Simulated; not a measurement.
# BC: what a guessed cell relaxes into, part 3 of 3

Aim: relax a trial structure of BC and see where it ends.

DFT PBE+D3(BJ), scalar-relativistic, plane waves, PAW. The steps go on from the part before.

## 5. Spin check on a coarse mesh

Input file input.yaml:

```yaml
crystal:
  lattice:
    - [2.7212773932, 0.0, 0.0]
    - [-1.3606386966, 2.3566953533, 0.0]
    - [0.0, 0.0, 4.6479666879]
  atoms:
    - { symbol: B, position: [0.3333333333, 0.6666666667, 0.75] }
    - { symbol: B, position: [0.6666666667, 0.3333333333, 0.25] }
    - { symbol: C, position: [0.6666666667, 0.3333333333, 0.75], spin: 1.0 }
    - { symbol: C, position: [0.3333333333, 0.6666666667, 0.25], spin: 1.0 }
basis:
  ecutwfc: 420
kpoints:
  mp_grid: { grid: [6, 6, 4] }
hamiltonian:
  xc: pbe
  dispersion: d3bj
scf:
  occupations: { method: gaussian, width: 0.1 }
  lower_state_search: "off"
output:
  forces: true
  stress: true
  eigenvalues: true
  populations: true
magnetization:
  spin_polarized: true
```

Started as:

```
dft run input.yaml --threads 1 --pin off --max-ram 2048MiB --backend cpu --events-out ev --progress --plain --runs-dir out
```

Output (excerpt; [...] marks lines left out):

```text
[...]
SCF converged after 14 iterations
Magnetization: 0.0000 μB (7.0000 up, 7.0000 down)
Absolute magnetization: 0.0000 μB (∫|ρ↑−ρ↓|, with the PAW one-centre terms)
Spin contamination: 0.0000 ħ² per cell (⟨S²⟩ above its minimum at these occupations)
[...]
  P = ⅓ Tr σ = -0.0533 GPa (-0.533 kbar)
--- Band table (eV; the first three rows and the last of 42) ---
  k-point 0 ↑: bands = ["-7.7812", "-3.9115", "0.1943", "7.4198", "7.4198", "8.7108", "8.7108", "10.5558", "16.9280", "16.9280", "17.6231", "18.1321"]
[...]
--- Löwdin populations: 4 sites ---
  site symbol       q [e]    m [muB]
     0      B      2.8453    -0.0000
     1      B      2.8453    -0.0000
     2      C      4.1232     0.0000
     3      C      4.1232     0.0000
  spilling = 0.004492 (of n_electrons = 14.000000)
```

Run time: 3 s. Hardware: 1 thread of Intel Xeon Platinum 8259CL at 2.50GHz (Skylake/Cascade Lake), shared host; peak memory 0.3 GiB.

By site:

| atom | Löwdin electrons |
| --- | --- |
| B1 | 2.85 |
| B2 | 2.85 |
| C3 | 4.12 |
| C4 | 4.12 |

The same cell is solved with trial moments on C. The largest site moment that stays is 0.00 μB and the cell's total 0.00 μB. The workflow keeps spin only above 0.25 μB on a site, so the next run goes without spin.

## 6. Relaxation on the finer mesh

The end of the coarse run is made exact in the group found at a tolerance of 0.06 Å and reduced to its primitive cell.

Input file input.yaml:

```yaml
crystal:
  lattice:
    - [2.7212773932, 0.0, 0.0]
    - [-1.3606386966, 2.3566953533, 0.0]
    - [0.0, 0.0, 4.6479666879]
  atoms:
    - { symbol: B, position: [0.3333333333, 0.6666666667, 0.75] }
    - { symbol: B, position: [0.6666666667, 0.3333333333, 0.25] }
    - { symbol: C, position: [0.6666666667, 0.3333333333, 0.75] }
    - { symbol: C, position: [0.3333333333, 0.6666666667, 0.25] }
basis:
  ecutwfc: 420
kpoints:
  mp_grid: { grid: [18, 18, 10] }
hamiltonian:
  xc: pbe
  dispersion: d3bj
scf:
  occupations: { method: gaussian, width: 0.1 }
output:
  forces: true
  stress: true
  eigenvalues: true
  write_density: true
  write_potential: true
  elf: true
  volumetric_format: npy
relax:
  adjacent_minimum: "off"
  f_tol: 0.01
  max_steps: 80
  cell: { stress_tol: 0.05 }
```

Started as:

```
dft run input.yaml --threads 1 --pin off --max-ram 2048MiB --backend cpu --events-out ev --progress --plain --runs-dir out
```

Output (excerpt; [...] marks lines left out):

```text
Warning: RAYON_NUM_THREADS=1 ignored (pool sized by the plan → 1); use --threads N
[...]
[... 4 set-up lines as earlier in the session ...]
[...]
Crystal: 4 atoms, lattice volume = 29.808 Å³
[...]
  cell:  # Å, volume = 29.8232 Å³
    - [2.722193737323805, 0.0, 0.0]
    - [-1.3610968686619025, 2.357488930545318, 0.0]
    - [0.0, 0.0, 4.647143860082191]
  atoms:
    - { symbol: B, position: [0.3333333333333333, 0.6666666666666666, 0.7499999999999999] }
    - { symbol: B, position: [0.6666666666666666, 0.3333333333333333, 0.25] }
    - { symbol: C, position: [0.6666666666666666, 0.3333333333333333, 0.7499999999999999] }
    - { symbol: C, position: [0.3333333333333333, 0.6666666666666666, 0.25] }
```

It took 30 s on 1 thread of Intel Xeon Platinum 8259CL at 2.50GHz (Skylake/Cascade Lake), shared host; peak memory 0.41 GiB.

Step by step:

| step | energy from step 1 (eV/cell) | largest force component (eV/Å) | pressure (GPa) | volume (Å³) |
| --- | --- | --- | --- | --- |
| 1 | 0.0000 | 0.0000 | 0.22 | 29.81 |
| 2 | 0.0000 | 0.0000 | 0.07 | 29.82 |
| 3 | 0.0000 | 0.0000 | 0.00 | 29.82 |
| 4 | 0.0000 | 0.0000 | 0.00 | 29.82 |

Step 1 is the start. Step 4 repeats the geometry before it on a plane-wave basis chosen anew for that cell, so its energy need not be comparable with the rows above.

|  | before | after | change |
| --- | --- | --- | --- |
| a (Å) | 2.721 | 2.722 | 0.0 % |
| b (Å) | 2.721 | 2.722 | 0.0 % |
| c (Å) | 4.648 | 4.647 | 0.0 % |
| volume (Å³/atom) | 7.45 | 7.46 | 0.0 % |
| shortest distance (Å) | 1.571 | 1.572 | 0.0 % |
| space group (0.01 Å) | P6_3/mmc | P6_3/mmc | same |

The run keeps the 24 symmetry operations of the start, so it could not have lowered the symmetry.

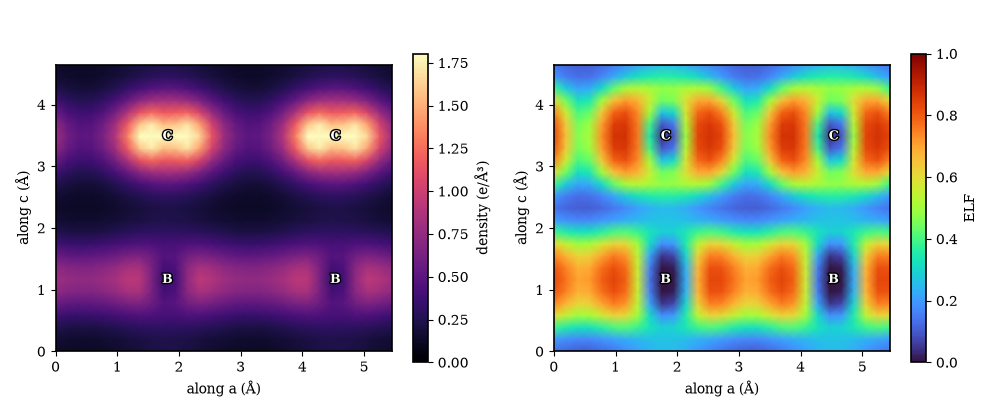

Density (left) and ELF (right) in a lattice plane of the grid's cell (edges 2.72 and 4.65 Å, at 0.333 of the third edge), which holds B and C. Only atoms in the plane are labelled; the density scale stops at 1.80 e/Å³. Both are smooth fields of the valence electrons: close to the nuclei they are not physical.

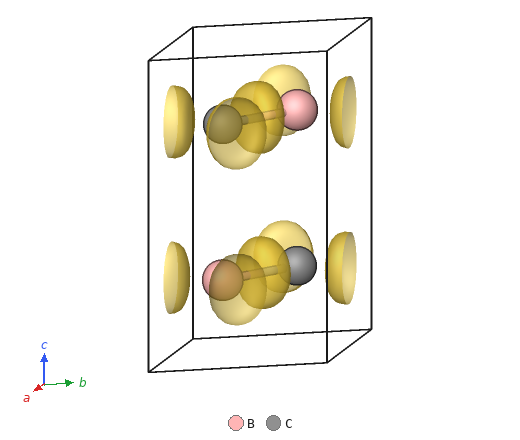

Surface of ELF = 0.85, drawn in one cell.

Maxima of ELF outside the ion cores: 0.96 on the C–B line, 0.8 Å from C.

## 7. Outcome

This closing draws on all 3 parts. Changes of volume or cell count from the first structure of part 1.

| quantity | value |
| --- | --- |
| symmetry at the end (tolerance 0.05 Å) | space group P6_3/mmc (No. 194) |
| conventional cell | a = 2.722 Å, b = 2.722 Å, c = 4.647 Å, α = 90.00°, β = 90.00°, γ = 120.00° |
| volume | 7.46 Å³/atom |
| energy over the elements | +0.45 eV/atom |
| gap on the mesh | none (metal) |

In words: The space group P6_3/mmc (No. 194) is kept, and the volume per atom shrinks by 35.7 % from the first guess. The formation energy is positive, so the separate elements lie lower. No finished test with a distortion of lower symmetry is shown, so the end may be a saddle point. Other magnetic orders were not searched.
